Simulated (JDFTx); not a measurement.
**Screening calculation of BaS**

- system: BaS (2 atoms in the cell)
- method: Kohn-Sham DFT of a periodic cell, PBE, PseudoDojo-SR-PBE-0.5-standard, no spin polarisation (JDFTx 1.7.0 (patched build))

The structure derives from an entry of the Crystallography Open Database.

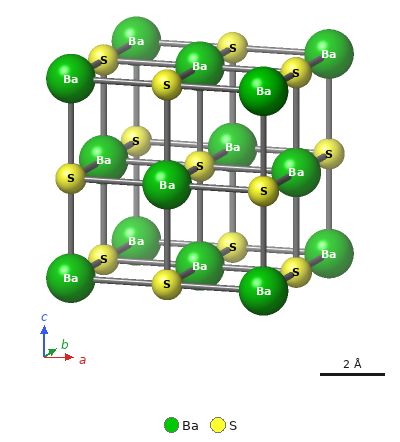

Figure 1. The input geometry (ball-and-stick view of the cell 4 times as large as that of the calculation, set on its symmetry axes, seen slightly off an axis).

**Input**
```
include BaS.lattice
coords-type Lattice
include BaS.ionpos

ion-species pseudo/Ba.upf
ion-species pseudo/S.upf
elec-cutoff 26 208
elec-ex-corr gga-PBE
exchange-regularization None
kpoint-folding 4 4 4
elec-smearing Fermi 0.0018374661
elec-n-bands 24
symmetries none
electronic-SCF nIterations 100 energyDiffThreshold 1e-09
electronic-minimize nIterations 30 energyDiffThreshold 1e-7
converge-empty-states yes
forces-output-coords Cartesian
polarizability Total 3 8
polarizability-kdiff 0.2500000000 0.0000000000 0.0000000000

dump-name run.$VAR
dump End Ecomponents EigStats BandEigs Kpoints Forces Stress ElecDensity Dtot KEdensity
```

**File BaS.lattice**
```
lattice \
    0.0000000000     6.0353128105     6.0353128105 \
    6.0353128105     0.0000000000     6.0353128105 \
    6.0353128105     6.0353128105     0.0000000000
```

**File BaS.ionpos**
```
ion Ba     0.0000000000     0.0000000000     0.0000000000 1
ion S      0.5000000000     0.5000000000     0.5000000000 1
```

Launch command:
```bash
jdftx -c 1 -i BaS.in -o BaS.out
```

**What the program printed**
```
*************** JDFTx 1.7.0 (patched build) ***************

Input parsed successfully to the following command list (including defaults):
[... the input with its defaults ...]

---------- Initializing the Grid ----------
R =
[            0      6.03531      6.03531  ]
[      6.03531            0      6.03531  ]
[      6.03531      6.03531            0  ]
unit cell volume = 439.673
G =
[  -0.520535   0.520535   0.520535  ]
[   0.520535  -0.520535   0.520535  ]
[   0.520535   0.520535  -0.520535  ]
Minimum fftbox size, Smin = [  56  56  56  ]
Chosen fftbox size, S = [  56  56  56  ]

---------- Initializing tighter grid for wavefunction operations ----------
R =
[            0      6.03531      6.03531  ]
[      6.03531            0      6.03531  ]
[      6.03531      6.03531            0  ]
unit cell volume = 439.673
G =
[  -0.520535   0.520535   0.520535  ]
[   0.520535  -0.520535   0.520535  ]
[   0.520535   0.520535  -0.520535  ]
Minimum fftbox size, Smin = [  40  40  40  ]
Chosen fftbox size, S = [  40  40  40  ]

---------- Exchange Correlation functional ----------
Initalized PBE GGA exchange.
Initalized PBE GGA correlation.

---------- Setting up pseudopotentials ----------
Width of ionic core gaussian charges (only for fluid interactions / plotting) set to 0

Reading pseudopotential file 'pseudo/Ba.upf':
  'Ba' pseudopotential, 'PBE' functional
  Generated using ONCVPSP code by D. R. Hamann
  10 valence electrons, 3 orbitals, 8 projectors, 1001 radial grid points, with lMax = 3
    5S    l: 0   occupation:  2.0   eigenvalue: -1.237518
    5P    l: 1   occupation:  6.0   eigenvalue: -0.688554
    6S    l: 0   occupation:  2.0   eigenvalue: -0.118700
  Core radius for overlap checks: 2.05 bohrs.

Reading pseudopotential file 'pseudo/S.upf':
  'S' pseudopotential, 'PBE' functional
  Generated using ONCVPSP code by D. R. Hamann
  6 valence electrons, 2 orbitals, 6 projectors, 1001 radial grid points, with lMax = 2
    3S    l: 0   occupation:  2.0   eigenvalue: -0.634163
    3P    l: 1   occupation:  4.0   eigenvalue: -0.257567
  Core radius for overlap checks: 1.43 bohrs.

Initialized 2 species with 2 total atoms.

Folded 1 k-points by 4x4x4 to 64 k-points.

---------- Setting up k-points, bands, fillings ----------
No reducable k-points.
Computing the number of bands and number of electrons
Calculating initial fillings.
nElectrons:  16.000000   nBands: 24   nStates: 64

----- Setting up reduced wavefunction bases (one per k-point) -----
average nbasis = 2783.109 , ideal nbasis = 2784.091

----- Initializing Supercell corresponding to k-point mesh -----
Lattice vector linear combinations in supercell:
[   4   0   0  ]
[   0   4   0  ]
[   0   0   4  ]
Supercell lattice vectors:
[  0  24.1413  24.1413  ]
[  24.1413  0  24.1413  ]
[  24.1413  24.1413  0  ]

-------- Setting up exchange kernel --------
3D periodic kernel with unmodified G=0.

---------- Setting up ewald sum ----------
Optimum gaussian width for ewald sums = 2.741135 bohr.
Real space sum over 1331 unit cells with max indices [  5  5  5  ]
Reciprocal space sum over 2197 terms with max indices [  6  6  6  ]

---------- Allocating electronic variables ----------
Initializing wave functions:  linear combination of atomic orbitals
Note: number of bands (24) exceeds available atomic orbitals (9)
Ba pseudo-atom occupations:   s ( 2 2 )  p ( 6 )
S pseudo-atom occupations:   s ( 2 )  p ( 4 )
	FillingsUpdate:  mu: +0.345597980  nElectrons: 16.000000
LCAOMinimize: Iter:   0  F: -35.9997589784771606  |grad|_K:  2.156e-03  alpha:  1.000e+00
	FillingsUpdate:  mu: +0.300000000  nElectrons: 16.000000
LCAOMinimize: Iter:   1  F: -36.0437218620204760  |grad|_K:  1.985e-04  alpha:  4.407e-01  linmin: -5.319e-01  cgtest:  9.249e-01
LCAOMinimize: Encountered beta<0, resetting CG.
[... 5 lines of inner loops ...]
LCAOMinimize: Iter:   4  F: -36.0440651244267656  |grad|_K:  5.999e-07  alpha:  8.039e-01  linmin: -1.268e-04  cgtest: -2.666e-03
	FillingsUpdate:  mu: +0.300000000  nElectrons: 16.000000
LCAOMinimize: Iter:   5  F: -36.0440651280347026  |grad|_K:  6.543e-08  alpha:  5.438e-01  linmin:  2.907e-05  cgtest: -6.804e-04
LCAOMinimize: Converged (|Delta F|<1.000000e-06 for 2 iters).

-------- Electronic minimization -----------
Will mix electronic density at each iteration.
	FillingsUpdate:  mu: +0.300000000  nElectrons: 16.000000
	FillingsUpdate:  mu: +0.265285836  nElectrons: 16.000000
SCF: Cycle:  0   F: -36.085646360034900   dF: -4.158e-02   |Residual|: 7.416e-02   |deigs|: 3.157e-01
	FillingsUpdate:  mu: +0.255833782  nElectrons: 16.000000
SCF: Cycle:  1   F: -36.102935286409611   dF: -1.729e-02   |Residual|: 1.752e-02   |deigs|: 2.582e-02
	FillingsUpdate:  mu: +0.254485655  nElectrons: 16.000000
SCF: Cycle:  2   F: -36.104051369443241   dF: -1.116e-03   |Residual|: 1.009e-02   |deigs|: 2.247e-02
	FillingsUpdate:  mu: +0.255131916  nElectrons: 16.000000
SCF: Cycle:  3   F: -36.104367376875189   dF: -3.160e-04   |Residual|: 1.863e-03   |deigs|: 1.922e-02
	FillingsUpdate:  mu: +0.255404052  nElectrons: 16.000000
SCF: Cycle:  4   F: -36.104454364789007   dF: -8.699e-05   |Residual|: 9.803e-04   |deigs|: 1.675e-02
	FillingsUpdate:  mu: +0.255568659  nElectrons: 16.000000
SCF: Cycle:  5   F: -36.104480097270105   dF: -2.573e-05   |Residual|: 3.327e-04   |deigs|: 9.580e-03
	FillingsUpdate:  mu: +0.255587703  nElectrons: 16.000000
SCF: Cycle:  6   F: -36.104489116620698   dF: -9.019e-06   |Residual|: 1.547e-04   |deigs|: 4.732e-03
	FillingsUpdate:  mu: +0.255631405  nElectrons: 16.000000
SCF: Cycle:  7   F: -36.104492505596461   dF: -3.389e-06   |Residual|: 3.143e-05   |deigs|: 3.493e-03
	FillingsUpdate:  mu: +0.255628851  nElectrons: 16.000000
SCF: Cycle:  8   F: -36.104493917389171   dF: -1.412e-06   |Residual|: 2.678e-05   |deigs|: 2.940e-03
	FillingsUpdate:  mu: +0.255631513  nElectrons: 16.000000
SCF: Cycle:  9   F: -36.104494491381317   dF: -5.740e-07   |Residual|: 2.044e-05   |deigs|: 2.787e-03
	FillingsUpdate:  mu: +0.255632155  nElectrons: 16.000000
SCF: Cycle: 10   F: -36.104494754744721   dF: -2.634e-07   |Residual|: 1.918e-05   |deigs|: 2.496e-03
	FillingsUpdate:  mu: +0.255632238  nElectrons: 16.000000
SCF: Cycle: 11   F: -36.104494883798445   dF: -1.291e-07   |Residual|: 1.358e-05   |deigs|: 2.880e-03
	FillingsUpdate:  mu: +0.255633075  nElectrons: 16.000000
SCF: Cycle: 12   F: -36.104494935106104   dF: -5.131e-08   |Residual|: 4.443e-06   |deigs|: 1.990e-03
	FillingsUpdate:  mu: +0.255633204  nElectrons: 16.000000
SCF: Cycle: 13   F: -36.104494955175234   dF: -2.007e-08   |Residual|: 2.428e-06   |deigs|: 2.111e-03
	FillingsUpdate:  mu: +0.255633235  nElectrons: 16.000000
SCF: Cycle: 14   F: -36.104494962931732   dF: -7.756e-09   |Residual|: 1.691e-06   |deigs|: 2.187e-03
	FillingsUpdate:  mu: +0.255633279  nElectrons: 16.000000
SCF: Cycle: 15   F: -36.104494965880050   dF: -2.948e-09   |Residual|: 8.370e-07   |deigs|: 2.145e-03
	FillingsUpdate:  mu: +0.255633245  nElectrons: 16.000000
SCF: Cycle: 16   F: -36.104494966755652   dF: -8.756e-10   |Residual|: 5.100e-07   |deigs|: 1.722e-03
	FillingsUpdate:  mu: +0.255633238  nElectrons: 16.000000
SCF: Cycle: 17   F: -36.104494967116246   dF: -3.606e-10   |Residual|: 2.322e-07   |deigs|: 1.818e-03
SCF: Converged (|Delta E|<1.000000e-09 for 2 iters).

Setting wave functions to eigenvectors of Hamiltonian
Converging empty states (this may take a while):
EmptyStates: None of the convergence criteria satisfied.
|deigs|: 6.060e-03

# Stress tensor in Cartesian coordinates [Eh/a0^3]:
[ -2.73132e-05  1.02509e-10 -1.72605e-10  ]
[  1.02509e-10 -2.73133e-05 -4.45373e-10  ]
[ -1.72605e-10 -4.45373e-10  -2.7313e-05  ]

# Ionic positions in lattice coordinates:
ion Ba   0.000000000000000   0.000000000000000   0.000000000000000 1
ion S   0.500000000000000   0.500000000000000   0.500000000000000 1

# Forces in Cartesian coordinates:
force Ba   0.000000201043912   0.000000111308660  -0.000000112412281 1
force S  -0.000000473178929   0.000000049368051   0.000000625477399 1

# Energy components:
   Eewald =      -31.2456541999303354
       EH =        4.6047266660048791
     Eloc =      -18.5537478568858774
      Enl =        5.3630252418489306
      Exc =       -9.7775883336175191
 Exc_core =        3.0539001017663594
       KE =       10.4508434136999302
-------------------------------------
     Etot =      -36.1044949671136379
       TS =        0.0000000000026106
-------------------------------------
        F =      -36.1044949671162456

IonicMinimize: Iter:   0  F: -36.104494967116246  |grad|_K:  2.891e-07
IonicMinimize: Converged (|grad|_K<1.000000e-04).

#--- Lowdin population analysis ---
# oxidation-state Ba +1.603
# oxidation-state S -1.319

Dumping 'run.eigStats' ...
	eMin: -0.739630 at state 0 ( [ +0.000000 +0.000000 +0.000000 ] spin 0 )
	HOMO: +0.214762 at state 0 ( [ +0.000000 +0.000000 +0.000000 ] spin 0 )
	mu  : +0.255633
	LUMO: +0.295788 at state 40 ( [ +0.500000 +0.500000 +0.000000 ] spin 0 )
	eMax: +0.757570 at state 0 ( [ +0.000000 +0.000000 +0.000000 ] spin 0 )
	HOMO-LUMO gap: +0.081025
	Optical gap  : +0.084941 at state 40 ( [ +0.500000 +0.500000 +0.000000 ] spin 0 )
Dumping polarizability matrix:
	Setting up reduced basis at Ecut=3: nbasis = 107 for k = [   0.250   0.000   0.000  ]
	Computing NonInteracting polarizability in plane-wave basis
	Clearing orthogonal wavefunctions (C) to free memory.
	Applying Coulomb kernel
	Forming Coulomb matrix
	Applying Exchange-Correlation kernel
	Forming Exchange-Correlation matrix
	Computing External and Total polarizability matrices in PW basis
	Dumping 'run.epsInvEigs' ... Done.
	head(epsInv): 0.240488   1/head(epsInv): 4.15821
	Computing transformation matrix from PW to Total polarizability eigen-basis
	Transforming output quantities to Total polarizability eigen-basis
	Dumping 'run.pol_*' ... Done.
WARNING: the last solve of the electrons (or of bands or displaced states from it) ended unconverged.
Done!
```

**Key numbers**

```tsv
quantity	value
outcome	converged
space group (tolerance 0.01 Å)	Fm-3m (225)
electrons treated	16
free energy	−982.4534 eV
gap on the k-point mesh	2.20 eV
pressure	0.80 GPa
largest force (length of the vector)	under 0.001 eV/Å
hardware	1 thread of Intel Xeon (Sapphire Rapids), 16 GiB of memory available, shared host
wall time	3.5 min
peak memory	0.24 GiB
```

**Notes**

Notes on the run: WARNING: the last solve of the electrons (or of bands or displaced states from it) ended unconverged. Points of doubt noted for this run: coarse mesh.
